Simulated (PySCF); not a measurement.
Single-point calculation of CP

- system: CP, multiplicity 2
- method: UKS-lda,vwn/lanl2dz, gradient (PySCF 2.14.0)

Some settings of this run were made unusual or wrong on purpose.

Figures and captions count atoms from 1; PySCF's output counts them from 0.

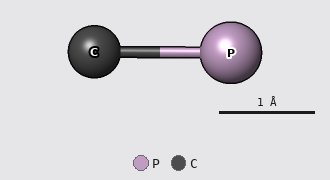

Figure 1. The structure (ball-and-stick view, seen at a tilt). Bond lengths as drawn: C–P 1.44 Å.

### Input
```python
from pyscf import gto, dft

mol = gto.M(
    atom='P 0 0 0; C 0 0 1.437',
    basis='lanl2dz',
    ecp={'P': 'lanl2dz'},
    charge=0,
    spin=1,
    verbose=4,
)
mf = dft.UKS(mol, xc='lda,vwn')
mf.conv_tol = 1e-16
mf.kernel()
g = mf.nuc_grad_method()
g.grid_response = True
g.kernel()
mf.dip_moment()
print('orbital energies (hartree):', [e[max(0, n-3):n+3].round(4) for e, n in zip(mf.mo_energy, mol.nelec)])
```

Run on 1 CPU thread, shared host.

Command:
```bash
python input.py
```

### Output
```
PySCF version 2.14.0

[INPUT] verbose = 4
[INPUT] num. atoms = 2
[INPUT] num. electrons = 11
[INPUT] charge = 0
[INPUT] spin (= nelec alpha-beta = 2S) = 1
[INPUT] symmetry False subgroup None
[INPUT] Mole.unit = angstrom
[INPUT] Symbol           X                Y                Z      unit          X                Y                Z       unit  Magmom
[INPUT]  1 P      0.000000000000   0.000000000000   0.000000000000 AA    0.000000000000   0.000000000000   0.000000000000 Bohr   0.0
[INPUT]  2 C      0.000000000000   0.000000000000   1.437000000000 AA    0.000000000000   0.000000000000   2.715536441000 Bohr   0.0

nuclear repulsion = 11.0475409377871
number of shells = 9
number of NR pGTOs = 37
number of NR cGTOs = 17
basis = lanl2dz
ecp = {'P': 'lanl2dz'}

******** <class 'pyscf.dft.uks.UKS'> ********
method = UKS
initial guess = minao
damping factor = 0
level_shift factor = 0
DIIS = <class 'pyscf.scf.diis.CDIIS'>
diis_start_cycle = 1
diis_space = 8
diis_damp = 0
SCF conv_tol = 1e-16
SCF conv_tol_grad = None
SCF max_cycles = 50
direct_scf = True
direct_scf_tol = 1e-13
number electrons alpha = 6  beta = 5
XC library pyscf.dft.libxc version 7.0.0
    S. Lehtola, C. Steigemann, M. J.T. Oliveira, and M. A.L. Marques.,  SoftwareX 7, 1–5 (2018)
XC functionals = lda,vwn
    P. A. M. Dirac.,  Math. Proc. Cambridge Philos. Soc. 26, 376 (1930)
    F. Bloch.,  Z. Phys. 57, 545 (1929)
    S. H. Vosko, L. Wilk, and M. Nusair.,  Can. J. Phys. 58, 1200 (1980)
radial grids:
    Treutler-Ahlrichs [JCP 102, 346 (1995); DOI:10.1063/1.469408] (M4) radial grids

becke partition: Becke, JCP 88, 2547 (1988); DOI:10.1063/1.454033
pruning grids: <function nwchem_prune>
grids dens level: 3
symmetrized grids: False
atomic radii adjust function: <function treutler_atomic_radii_adjust>
small_rho_cutoff = 0
Set gradient conv threshold to 1e-08
tot grids = 33304
init E= -42.5528013046271
  alpha nocc = 6  HOMO = -0.112965769430494  LUMO = 0.0610591429920079
  beta  nocc = 5  HOMO = -0.201175414328149  LUMO = -0.112965769430494

WARN: HOMO -0.112965769430494 >= LUMO -0.112965769430494

cycle= 1 E= -43.0272709493209  delta_E= -0.474  |g|= 1.05  |ddm|= 2.06
  alpha nocc = 6  HOMO = -0.00187234967814565  LUMO = 0.192753583447168
  beta  nocc = 5  HOMO = -0.465820141380272  LUMO = 0.0293071784314698
  HOMO = -0.00187234967815  LUMO = 0.0293071784315  gap/eV = 0.84844
cycle= 2 E= -40.5474677073239  delta_E= 2.48  |g|= 1.49  |ddm|= 16.6
  alpha nocc = 6  HOMO = -0.280856297010281  LUMO = -0.0838812591818217
  beta  nocc = 5  HOMO = -0.331449662031381  LUMO = -0.255054936314708
  HOMO = -0.28085629701  LUMO = -0.255054936315  gap/eV = 0.70209
cycle= 3 E= -43.8769419249809  delta_E= -3.33  |g|= 0.457  |ddm|= 16.4
  alpha nocc = 6  HOMO = -0.253133071896628  LUMO = -0.0349628333806196
  beta  nocc = 5  HOMO = -0.256985204876104  LUMO = -0.210863108705844
  HOMO = -0.253133071897  LUMO = -0.210863108706  gap/eV = 1.15022
cycle= 4 E= -43.8737936701897  delta_E= 0.00315  |g|= 0.43  |ddm|= 0.447
  alpha nocc = 6  HOMO = -0.290406729949981  LUMO = -0.0685824276193296
  beta  nocc = 5  HOMO = -0.295368869374061  LUMO = -0.241254113565319
  HOMO = -0.29040672995  LUMO = -0.241254113565  gap/eV = 1.33751
cycle= 5 E= -43.9208529123282  delta_E= -0.0471  |g|= 0.372  |ddm|= 0.237
  alpha nocc = 6  HOMO = -0.273820079058577  LUMO = -0.0571801141941171
  beta  nocc = 5  HOMO = -0.283961481908906  LUMO = -0.218944220005611
  HOMO = -0.273820079059  LUMO = -0.218944220006  gap/eV = 1.49325
cycle= 6 E= -43.960448973597  delta_E= -0.0396  |g|= 0.265  |ddm|= 0.162
  alpha nocc = 6  HOMO = -0.285206121204644  LUMO = -0.0573872240554617
  beta  nocc = 5  HOMO = -0.284002803231583  LUMO = -0.209806343766263
  HOMO = -0.284002803232  LUMO = -0.209806343766  gap/eV = 2.01899
cycle= 7 E= -44.0041232656986  delta_E= -0.0437  |g|= 0.0727  |ddm|= 0.233
  alpha nocc = 6  HOMO = -0.282703041375595  LUMO = -0.0574839421075591
  beta  nocc = 5  HOMO = -0.284060471710209  LUMO = -0.208000000853909
  HOMO = -0.282703041376  LUMO = -0.208000000854  gap/eV = 2.03277
cycle= 8 E= -44.0083614158411  delta_E= -0.00424  |g|= 0.0166  |ddm|= 0.0916
  alpha nocc = 6  HOMO = -0.282869497950403  LUMO = -0.0598251233426383
  beta  nocc = 5  HOMO = -0.285724968160438  LUMO = -0.210867406960523
  HOMO = -0.28286949795  LUMO = -0.210867406961  gap/eV = 1.95928
cycle= 9 E= -44.0087005316996  delta_E= -0.000339  |g|= 0.00181  |ddm|= 0.0394
  alpha nocc = 6  HOMO = -0.282349503138689  LUMO = -0.059661341334778
  beta  nocc = 5  HOMO = -0.285503300700482  LUMO = -0.210578749814718
  HOMO = -0.282349503139  LUMO = -0.210578749815  gap/eV = 1.95298
cycle= 10 E= -44.0087035678734  delta_E= -3.04e-06  |g|= 0.000642  |ddm|= 0.00432
  alpha nocc = 6  HOMO = -0.282401613711825  LUMO = -0.0597065339617888
  beta  nocc = 5  HOMO = -0.285548700498396  LUMO = -0.210670846837698
  HOMO = -0.282401613712  LUMO = -0.210670846838  gap/eV = 1.95189
cycle= 11 E= -44.0087038541172  delta_E= -2.86e-07  |g|= 6.27e-05  |ddm|= 0.000827
  alpha nocc = 6  HOMO = -0.282394256644245  LUMO = -0.0597060858688068
  beta  nocc = 5  HOMO = -0.285545814677395  LUMO = -0.210671050512644
  HOMO = -0.282394256644  LUMO = -0.210671050513  gap/eV = 1.95169
cycle= 12 E= -44.0087038575544  delta_E= -3.44e-09  |g|= 2.46e-06  |ddm|= 0.000117
  alpha nocc = 6  HOMO = -0.282394348984861  LUMO = -0.0597062530188284
  beta  nocc = 5  HOMO = -0.285545965690656  LUMO = -0.210671570291646
  HOMO = -0.282394348985  LUMO = -0.210671570292  gap/eV = 1.95168
cycle= 13 E= -44.008703857559  delta_E= -4.57e-12  |g|= 2.84e-07  |ddm|= 3.27e-06
  alpha nocc = 6  HOMO = -0.282394330811694  LUMO = -0.0597062683141241
  beta  nocc = 5  HOMO = -0.285545986512438  LUMO = -0.210671574060821
  HOMO = -0.282394330812  LUMO = -0.210671574061  gap/eV = 1.95168
cycle= 14 E= -44.008703857559  delta_E= -3.55e-14  |g|= 5.57e-09  |ddm|= 3.48e-07
  alpha nocc = 6  HOMO = -0.28239432966226  LUMO = -0.0597062684677722
  beta  nocc = 5  HOMO = -0.285545986334661  LUMO = -0.21067157532364
  HOMO = -0.282394329662  LUMO = -0.210671575324  gap/eV = 1.95168
cycle= 15 E= -44.008703857559  delta_E= 7.11e-15  |g|= 3.43e-09  |ddm|= 2.09e-08
  alpha nocc = 6  HOMO = -0.282394329576741  LUMO = -0.059706268764121
  beta  nocc = 5  HOMO = -0.285545986813309  LUMO = -0.210671575832853
  HOMO = -0.282394329577  LUMO = -0.210671575833  gap/eV = 1.95168
cycle= 16 E= -44.008703857559  delta_E= -1.42e-14  |g|= 2.22e-09  |ddm|= 7.52e-09
  alpha nocc = 6  HOMO = -0.282394329734434  LUMO = -0.0597062693667087
  beta  nocc = 5  HOMO = -0.285545987567833  LUMO = -0.210671576441087
  HOMO = -0.282394329734  LUMO = -0.210671576441  gap/eV = 1.95168
cycle= 17 E= -44.0087038575591  delta_E= -1.42e-14  |g|= 4.88e-09  |ddm|= 8.46e-09
  alpha nocc = 6  HOMO = -0.282394330792188  LUMO = -0.0597062700460153
  beta  nocc = 5  HOMO = -0.285545988191761  LUMO = -0.21067157729079
  HOMO = -0.282394330792  LUMO = -0.210671577291  gap/eV = 1.95168
cycle= 18 E= -44.008703857559  delta_E= 3.55e-14  |g|= 5.16e-09  |ddm|= 2.97e-09
  alpha nocc = 6  HOMO = -0.282394330206784  LUMO = -0.0597062703132236
  beta  nocc = 5  HOMO = -0.285545988233664  LUMO = -0.210671577612435
  HOMO = -0.282394330207  LUMO = -0.210671577612  gap/eV = 1.95168
cycle= 19 E= -44.0087038575591  delta_E= -4.97e-14  |g|= 8.43e-09  |ddm|= 1.32e-08
  alpha nocc = 6  HOMO = -0.282394328663816  LUMO = -0.0597062679622223
  beta  nocc = 5  HOMO = -0.285545985522081  LUMO = -0.210671575666656
  HOMO = -0.282394328664  LUMO = -0.210671575667  gap/eV = 1.95168
cycle= 20 E= -44.008703857559  delta_E= 3.55e-14  |g|= 1.73e-09  |ddm|= 1.66e-08
  alpha nocc = 6  HOMO = -0.282394328834718  LUMO = -0.0597062681015356
  beta  nocc = 5  HOMO = -0.285545985730592  LUMO = -0.210671575720649
  HOMO = -0.282394328835  LUMO = -0.210671575721  gap/eV = 1.95168
cycle= 21 E= -44.0087038575591  delta_E= -2.13e-14  |g|= 1.13e-09  |ddm|= 1.54e-09
  alpha nocc = 6  HOMO = -0.282394329404578  LUMO = -0.059706268486067
  beta  nocc = 5  HOMO = -0.285545986016922  LUMO = -0.210671576641206
  HOMO = -0.282394329405  LUMO = -0.210671576641  gap/eV = 1.95168
cycle= 22 E= -44.0087038575591  delta_E=    0  |g|= 1.1e-08  |ddm|= 9.68e-09
  alpha nocc = 6  HOMO = -0.282394329050934  LUMO = -0.0597062684041653
  beta  nocc = 5  HOMO = -0.285545985992861  LUMO = -0.210671576267758
  HOMO = -0.282394329051  LUMO = -0.210671576268  gap/eV = 1.95168
cycle= 23 E= -44.0087038575591  delta_E=    0  |g|= 3.49e-09  |ddm|= 6.69e-09
  alpha nocc = 6  HOMO = -0.282394328488988  LUMO = -0.0597062683411363
  beta  nocc = 5  HOMO = -0.285545986170142  LUMO = -0.210671575394938
  HOMO = -0.282394328489  LUMO = -0.210671575395  gap/eV = 1.95168
```

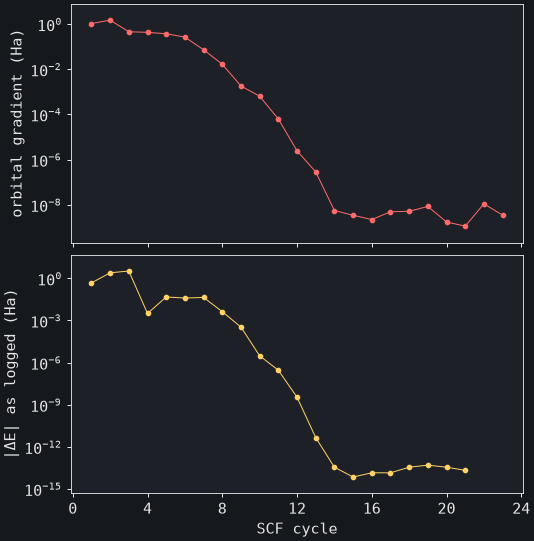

Figure 2. Convergence of the self-consistent field: orbital gradient and size of the energy change against the SCF cycle. The residual falls unevenly and jumps up by a factor of two or more 2 times on the way down.

```
Extra cycle  E= -44.008703857559  delta_E= 2.84e-14  |g|= 1.47e-08  |ddm|= 1.59e-08
converged SCF energy = -44.008703857559  <S^2> = 0.76599472  2S+1 = 2.0159313

******** <class 'pyscf.grad.uks.Gradients'> for <class 'pyscf.dft.uks.UKS'> ********
unit = Eh/Bohr
grid_response = True
--------------- UKS gradients ---------------
         x                y                z
0 P    -0.0000000000     0.0000000000     0.2448740801
1 C     0.0000000000    -0.0000000000    -0.2448740801
----------------------------------------------
Dipole moment(X, Y, Z, Debye): -0.00000,  0.00000, -0.98450
orbital energies (hartree): [array([-0.3009, -0.3009, -0.2824, -0.0793, -0.0793,  0.1101]), array([-0.3649, -0.2855, -0.2855, -0.2107, -0.0597, -0.0597])]
```

### What the run reported

```json
{"quantity": "outcome", "value": "converged"}
{"quantity": "SCF energy", "value": "−44.008704 hartree"}
{"quantity": "⟨S²⟩", "value": "0.766"}
{"quantity": "dipole moment", "value": "0.98 D"}
{"quantity": "wall time", "value": "1.7 s"}
```

### Diagnosis

Some settings of this run were drawn to be unusual or wrong. It converged; results that depend on the unusual settings are not reference values.
